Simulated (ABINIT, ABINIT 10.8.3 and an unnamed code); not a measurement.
# TiO2 (Rutile): one GW calculation in two programs

Aim: repeat a many-body step on TiO2 (Rutile) in a second program.

Main program and level: ABINIT 10.8.3 and the unnamed code; PBE and many-body steps on it, plane waves.

**1. The structure**

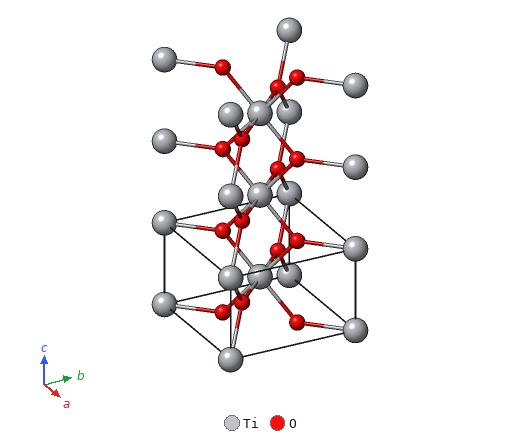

Start, viewed from a free direction; titanium light grey, oxygen red. 1×1×3 cells are drawn. Some periodic images of atoms are drawn too.

The cell and positions come from the Crystallography Open Database and are kept as given unless a step says otherwise.

**2. Empty states on the mesh, 4×4×4 mesh, 199 bands**

This step: ABINIT 10.8.3; DFT, PBE, plane waves, norm-conserving pseudopotentials.

The sums over transitions need many empty states on a uniform mesh; this step solves for them.

File run.abi:

```
acell 3*1.0 Angstrom
rprim 
  4.592200000000 0.000000000000 0.000000000000
  0.000000000000 4.592200000000 0.000000000000
  0.000000000000 0.000000000000 2.957400000000
ntypat 2
znucl 22 8
natom 6
typat 1 1 2 2 2 2
xred 
  0.000000000000 0.000000000000 0.000000000000
  0.500000000000 0.500000000000 0.500000000000
  0.304960000000 0.304960000000 0.000000000000
  0.195040000000 0.804960000000 0.500000000000
  0.695040000000 0.695040000000 0.000000000000
  0.804960000000 0.195040000000 0.500000000000
pp_dirpath "pseudos"
pseudos "Ti.upf, O.upf"
ecut 38
ngkpt 4 4 4
nshiftk 1
shiftk 0 0 0
kptopt 1
chksymbreak 0
irdden 1
istwfk *1
nband 199
prtvol 0
optdriver 6
gwr_task "HDIAGO"
paral_kgb 0
occopt 1
indata_prefix "in"
outdata_prefix "out"
tmpdata_prefix "tmp"
```

Started as:

```
$ OMP_NUM_THREADS=1 mpirun -n 8 abinit run.abi > log
```

The log of the run:

```text
.Version 10.8.3 of ABINIT. v10.8.2 released Aug 2026.

 Symmetries : space group P4_2/m n m (#136); Bravais tP (primitive tetrag.)
[... echo of the input left out ...]
== DATASET  1 ==================================================================
-   mpi_nproc: 8, omp_nthreads: 1 (-1 if OMP is not activated)

--- !DatasetInfo
iteration_state: {dtset: 1, }
dimensions: {natom: 6, nkpt: 18, mband: 199, nsppol: 1, nspinor: 1, nspden: 1, mpw: 4748, }
cutoff_energies: {ecut:  38.0, pawecutdg:  -1.0, }
[...]
Direct band gap semiconductor
 Fundamental gap:     1.917 (eV)
   VBM:     5.660 (eV) at k: [ 0.0000E+00,  0.0000E+00,  0.0000E+00]
   CBM:     7.576 (eV) at k: [ 0.0000E+00,  0.0000E+00,  0.0000E+00]
 Direct gap:         1.917 (eV) at k: [ 0.0000E+00,  0.0000E+00,  0.0000E+00]

== END DATASET(S) ==============================================================
================================================================================

 -outvars: echo values of variables after computation  --------
           etotal      0.0000000000E+00
            nband         199
             nkpt          18
          spgroup         136
 [... the other variables as echoed above ...]

 Calculation completed.
```

It took 3.2 min on 8 MPI ranks of Arm Neoverse V2, shared host; peak memory 9.9 GiB; 26 min of CPU time.

Numbers from this step:

```
gap                                                           : 1.917 eV
k of the valence top                                          : 0, 0, 0
k of the conduction bottom                                    : 0, 0, 0
least direct gap                                              : 1.917 eV
k points computed                                             : 18
lowest point of the top converged band, above the valence top : 98.8452 eV
```

On this mesh the gap is 1.917 eV.

The density comes from a self-consistent run that is not shown.

**3. Screening, 4×4×4 mesh, 92 bands, screening to 114.3 eV**

The RPA dielectric matrix is built and inverted for each q.

This step: RPA screening on PBE, plane waves, norm-conserving pseudopotentials.

Changes to run.abi since step 2:

```diff
@@ -24,10 +24,11 @@
 chksymbreak 0
-irdden 1
 istwfk *1
-nband 199
-prtvol 0
-optdriver 6
-gwr_task "HDIAGO"
-paral_kgb 0
 occopt 1
+irdwfk 1
+optdriver 3
+nband 92
+ecuteps 4.2
+inclvkb 2
+awtr 1
+symchi 1
 indata_prefix "in"
```

The log of the run:

```text
.Version 10.8.3 of ABINIT. v10.8.2 released Aug 2026.

 Symmetries : space group P4_2/m n m (#136); Bravais tP (primitive tetrag.)
[... echo of the input left out ...]
== DATASET  1 ==================================================================
-   mpi_nproc: 8, omp_nthreads: 1 (-1 if OMP is not activated)

--- !DatasetInfo
iteration_state: {dtset: 1, }
dimensions: {natom: 6, nkpt: 18, mband: 92, nsppol: 1, nspinor: 1, nspden: 1, mpw: 4748, }
cutoff_energies: {ecut:  38.0, pawecutdg:  -1.0, }
electrons: {nelect:   4.80000000E+01, charge:   0.00000000E+00, occopt:   1.00000000E+00, tsmear:   1.00000000E-02, }

 SCREENING: Calculation of the susceptibility and dielectric matrices

 Based on a program developped by R.W. Godby, V. Olevano, G. Onida, and L. Reining.
 Incorporated in ABINIT by V. Olevano, G.-M. Rignanese, and M. Torrent.
.Using double precision arithmetic ; gwpc =  8

[... cell and pseudopotentials left out ...]
--------------------------------------------------------------------------------

 ==== K-mesh for the wavefunctions ====
 Number of points in the irreducible wedge :    18
[... list of points left out ...]
 Together with 16 symmetry operations and time-reversal symmetry
 yields    64 points in the full Brillouin Zone.

 ==== Q-mesh for the screening function ====
 Number of points in the irreducible wedge :    18
[... list of points left out ...]
 Together with 16 symmetry operations and time-reversal symmetry
 yields    64 points in the full Brillouin Zone.

 setmesh: FFT mesh size selected  =    36x   36x   24
          total number of points  =        31104

 vcoul_init : cutoff-mode = AUXILIARY_FUNCTION
 q-points for optical limit:   1
     1)      0.000010    0.000020    0.000030

- screening: taking advantage of time-reversal symmetry
- Maximum band index for partially occupied states nbvw = 24
- Remaining bands to be divided among processors   nbcw = 68
- Number of bands treated by each node ~8

 Number of electrons calculated from density =   48.0000; Expected =   48.0000
 average of density, n =  0.114049
 r_s =    1.2792
 omega_plasma =   32.5763 [eV]

 calculating chi0 at frequencies [eV] :
  1    0.000000E+00    0.000000E+00
  2    0.000000E+00    3.257632E+01

--------------------------------------------------------------------------------
  q-point number  1        q = ( 0.000000, 0.000000, 0.000000) [r.l.u.]
--------------------------------------------------------------------------------
[... chi0 elements left out ...]
 For q-point:  0.000010 0.000020 0.000030
  dielectric constant =   8.5615
  dielectric constant without local fields =   8.9524

  Average fulfillment of the sum rule on Im[epsilon] for q-point    1 :     49.88  [%]
[... wings left out ...]
  q-point number  2        q = ( 0.250000, 0.000000, 0.000000) [r.l.u.]
--------------------------------------------------------------------------------
[... chi0 elements left out ...]
  Average fulfillment of the sum rule on Im[epsilon] for q-point    2 :     64.36  [%]

 [... 16 further q-points ...]
```

It took 74 s on 8 MPI ranks; peak memory 3.4 GiB.

This step gave:

| Property | Result |
| --- | --- |
| ε∞ with local fields, on this mesh, along the program's q direction | 8.562 |
| the same without local fields | 8.952 |
| plasma frequency | 32.58 eV |
| plane waves in the screening matrix | 181 |

Local fields lower ε∞ by 4 %. On a Γ-centred mesh this coarse the value itself is usually too large, while a short band sum pulls it down.

**4. ABINIT, norm-conserving, Godby-Needs plasmon pole**

The self-energy is evaluated for the states that the input lists, and the levels follow from it, in one-shot runs by the linearised quasiparticle equation.

This step: G0W0 on PBE, plane waves, norm-conserving pseudopotentials.

Changes to run.abi since step 3:

```diff
@@ -27,8 +27,15 @@
 irdwfk 1
-optdriver 3
+optdriver 4
 nband 92
+gwcalctyp 0
+ecutsigx 38
+symsigma 1
+nkptgw 1
+kptgw 
+  0.0000000000 0.0000000000 0.0000000000
+bdgw 
+  22 26
 ecuteps 4.2
-inclvkb 2
-awtr 1
-symchi 1
+irdscr 1
+ppmodel 1
 indata_prefix "in"
```

The log of the run:

```text
.Version 10.8.3 of ABINIT. v10.8.2 released Aug 2026.

 Symmetries : space group P4_2/m n m (#136); Bravais tP (primitive tetrag.)
[... echo of the input left out ...]
== DATASET  1 ==================================================================
-   mpi_nproc: 8, omp_nthreads: 1 (-1 if OMP is not activated)

--- !DatasetInfo
iteration_state: {dtset: 1, }
dimensions: {natom: 6, nkpt: 18, mband: 92, nsppol: 1, nspinor: 1, nspden: 1, mpw: 4748, }
cutoff_energies: {ecut:  38.0, pawecutdg:  -1.0, }
electrons: {nelect:   4.80000000E+01, charge:   0.00000000E+00, occopt:   1.00000000E+00, tsmear:   1.00000000E-02, }

 SIGMA: Calculation of the GW corrections

 Based on a program developped by R.W. Godby, V. Olevano, G. Onida, and L. Reining.
 Incorporated in ABINIT by V. Olevano, G.-M. Rignanese, and M. Torrent.
.Using double precision arithmetic ; gwpc =  8

[... cell and pseudopotentials left out ...]
--------------------------------------------------------------------------------

 ==== K-mesh for the wavefunctions ====
 Number of points in the irreducible wedge :    18
[... list of points left out ...]
 Together with 16 symmetry operations and time-reversal symmetry
 yields    64 points in the full Brillouin Zone.

 ==== Q-mesh for screening function ====
 Number of points in the irreducible wedge :    18
[... list of points left out ...]
 Together with 16 symmetry operations and time-reversal symmetry
 yields    64 points in the full Brillouin Zone.

 vcoul_init : cutoff-mode = AUXILIARY_FUNCTION
 q-points for optical limit:   1
     1)      0.000010    0.000020    0.000030
 setmesh: FFT mesh size selected  =    50x   50x   32
          total number of points  =        80000

 Number of electrons calculated from density =   48.0000; Expected =   48.0000
 average of density, n =  0.114049
 r_s =    1.2792
 omega_plasma =   32.5763 [eV]

 === KS Band Gaps ===
  >>>> For spin  1
   Minimum direct gap =   1.9166 [eV], located at k-point      :   0.0000  0.0000  0.0000
   Fundamental gap    =   1.9166 [eV], Top of valence bands at :   0.0000  0.0000  0.0000
                                       Bottom of conduction at :   0.0000  0.0000  0.0000
 SIGMA fundamental parameters:
 PLASMON POLE MODEL  1
 number of plane-waves for SigmaX                 4679
 number of plane-waves for SigmaC and W            181
 number of plane-waves for wavefunctions          4679
 number of bands                                    92
 number of independent spin polarizations            1
 number of spinorial components                      1
 number of k-points in IBZ                          18
 number of q-points in IBZ                          18
 number of symmetry operations                      16
 number of k-points in BZ                           64
 number of q-points in BZ                           64
 number of frequencies for dSigma/dE                 9
 frequency step for dSigma/dE [eV]                0.25
 number of omega for Sigma on real axis              0
 max omega for Sigma on real axis  [eV]           0.00
 zcut for avoiding poles [eV]                     0.10

 EPSILON^-1 parameters (SCR file):
 dimension of the eps^-1 matrix on file            181
 dimension of the eps^-1 matrix used               181
 number of plane-waves for wavefunctions          4679
 number of bands                                    92
 number of q-points in IBZ                          18
 number of frequencies                               2
 number of real frequencies                          1
 number of imag frequencies                          1

 matrix elements of self-energy operator (all in [eV])

 Perturbative Calculation

--- !SelfEnergy_ee
iteration_state: {dtset: 1, }
kpoint     : [   0.000,    0.000,    0.000, ]
spin       : 1
KS_gap     :    1.917
QP_gap     :    3.380
Delta_QP_KS:    1.463
data: !SigmaeeData |
     Band     E0 <VxcDFT>   SigX SigC(E0)      Z dSigC/dE  Sig(E)    E-E0       E
       22   5.208 -20.672 -25.174   4.950   0.772  -0.296 -20.326   0.345   5.553
       23   5.208 -20.672 -25.174   4.950   0.772  -0.296 -20.326   0.345   5.553
       24   5.660 -20.448 -25.098   5.145   0.765  -0.307 -20.070   0.379   6.038
       25   7.576 -20.150 -12.063  -5.726   0.780  -0.282 -18.308   1.842   9.418
       26   7.879 -19.778 -12.069  -5.462   0.781  -0.280 -18.022   1.756   9.635

== END DATASET(S) ==============================================================
================================================================================

 -outvars: echo values of variables after computation  --------
           etotal      0.0000000000E+00
            nband          92
             nkpt          18
          spgroup         136
 [... the other variables as echoed above ...]

 Calculation completed.
```

Run time: 4.2 s. Hardware: 8 MPI ranks; peak memory 1.6 GiB.

This step gave:

```
G0W0 gap on the points computed              : 3.380 eV
starting gap on the mesh                     : 1.917 eV
k of the valence top                         : 0, 0, 0
k of the conduction bottom                   : 0, 0, 0
Z at the valence top                         : 0.765
Z at the conduction bottom                   : 0.78
least direct G0W0 gap on the computed points : 3.380 eV
```

The gap on the mesh goes from 1.92 eV to 3.38 eV, a correction of +1.46 eV.

**5. Screening, 4×4×4 mesh, 92 bands, screening to 114.3 eV**

This step: RPA screening on PBE, plane waves, norm-conserving pseudopotentials.

Changes to run.abi since step 4:

```diff
@@ -27,15 +27,13 @@
 irdwfk 1
-optdriver 4
+optdriver 3
 nband 92
-gwcalctyp 0
-ecutsigx 38
-symsigma 1
-nkptgw 1
-kptgw 
-  0.0000000000 0.0000000000 0.0000000000
-bdgw 
-  22 26
 ecuteps 4.2
-irdscr 1
-ppmodel 1
+inclvkb 2
+awtr 1
+symchi 1
+gwcalctyp 2
+nfreqre 16
+freqremax 40 eV
+nfreqim 8
+spmeth 0
 indata_prefix "in"
```

The log of the run:

```text
.Version 10.8.3 of ABINIT. v10.8.2 released Aug 2026.

 Symmetries : space group P4_2/m n m (#136); Bravais tP (primitive tetrag.)
[... echo of the input left out ...]
== DATASET  1 ==================================================================
-   mpi_nproc: 8, omp_nthreads: 1 (-1 if OMP is not activated)

--- !DatasetInfo
iteration_state: {dtset: 1, }
dimensions: {natom: 6, nkpt: 18, mband: 92, nsppol: 1, nspinor: 1, nspden: 1, mpw: 4748, }
cutoff_energies: {ecut:  38.0, pawecutdg:  -1.0, }
electrons: {nelect:   4.80000000E+01, charge:   0.00000000E+00, occopt:   1.00000000E+00, tsmear:   1.00000000E-02, }

 SCREENING: Calculation of the susceptibility and dielectric matrices

 Based on a program developped by R.W. Godby, V. Olevano, G. Onida, and L. Reining.
 Incorporated in ABINIT by V. Olevano, G.-M. Rignanese, and M. Torrent.
.Using double precision arithmetic ; gwpc =  8

[... cell and pseudopotentials left out ...]
--------------------------------------------------------------------------------

 ==== K-mesh for the wavefunctions ====
 Number of points in the irreducible wedge :    18
[... list of points left out ...]
 Together with 16 symmetry operations and time-reversal symmetry
 yields    64 points in the full Brillouin Zone.

 ==== Q-mesh for the screening function ====
 Number of points in the irreducible wedge :    18
[... list of points left out ...]
 Together with 16 symmetry operations and time-reversal symmetry
 yields    64 points in the full Brillouin Zone.

 setmesh: FFT mesh size selected  =    36x   36x   24
          total number of points  =        31104

 vcoul_init : cutoff-mode = AUXILIARY_FUNCTION
 q-points for optical limit:   1
     1)      0.000010    0.000020    0.000030

- screening: taking advantage of time-reversal symmetry
- Maximum band index for partially occupied states nbvw = 24
- Remaining bands to be divided among processors   nbcw = 68
- Number of bands treated by each node ~8

 Number of electrons calculated from density =   48.0000; Expected =   48.0000
 average of density, n =  0.114049
 r_s =    1.2792
 omega_plasma =   32.5763 [eV]

 calculating chi0 at frequencies [eV] :
  1    0.000000E+00    0.000000E+00
  2    2.666667E+00    0.000000E+00
  3    5.333333E+00    0.000000E+00
[...]
23    0.000000E+00    8.296623E+01
 24    0.000000E+00    1.168174E+02

--------------------------------------------------------------------------------
  q-point number  1        q = ( 0.000000, 0.000000, 0.000000) [r.l.u.]
--------------------------------------------------------------------------------
[... chi0 elements left out ...]
  [... further frequencies ...]

 No. of calculated frequencies >  15, stop printing
 For q-point:  0.000010 0.000020 0.000030
  dielectric constant =   8.5615
  dielectric constant without local fields =   8.9524

  Average fulfillment of the sum rule on Im[epsilon] for q-point    1 :     49.88  [%]
[... wings left out ...]
  q-point number  2        q = ( 0.250000, 0.000000, 0.000000) [r.l.u.]
--------------------------------------------------------------------------------
[... chi0 elements left out ...]
  [... further frequencies ...]

 No. of calculated frequencies >  15, stop printing
  Average fulfillment of the sum rule on Im[epsilon] for q-point    2 :     64.36  [%]

 [... 16 further q-points ...]
```

Wall time 4.1 min (8 MPI ranks); peak memory 3.5 GiB.

Numbers from this step:

* ε∞ with local fields, on this mesh, along the program's q direction: 8.562
* the same without local fields: 8.952
* plasma frequency: 32.58 eV
* plane waves in the screening matrix: 181

[end of part 1 of 2]

[Paths, hosts, dates, memory and timing lines, banners, echoed tables and standing remarks are left out of the program output.]

[Logs are printed without paths, hosts, clocks, repeated set-up lines and the standing remarks that a program may print on its own settings, such as how far it seeks lower states.]

[Runs of the session that timed out or met a known fault of the program may be left out.]

[Hosts, paths, dates, database ids (printed as entryN), source tags and the programs' standing remarks are cut or masked in the printed files.]

[G0W0 gaps are taken among the corrected bands and points alone; a level outside them can change the order at an edge.]

[Where the unnamed code stands beside ABINIT at settings called matched, ABINIT's density can come from a denser mesh and the files from another edition; pairs whose starting gaps differed by over 0.03 eV were left out, so agreement reads better than it is.]
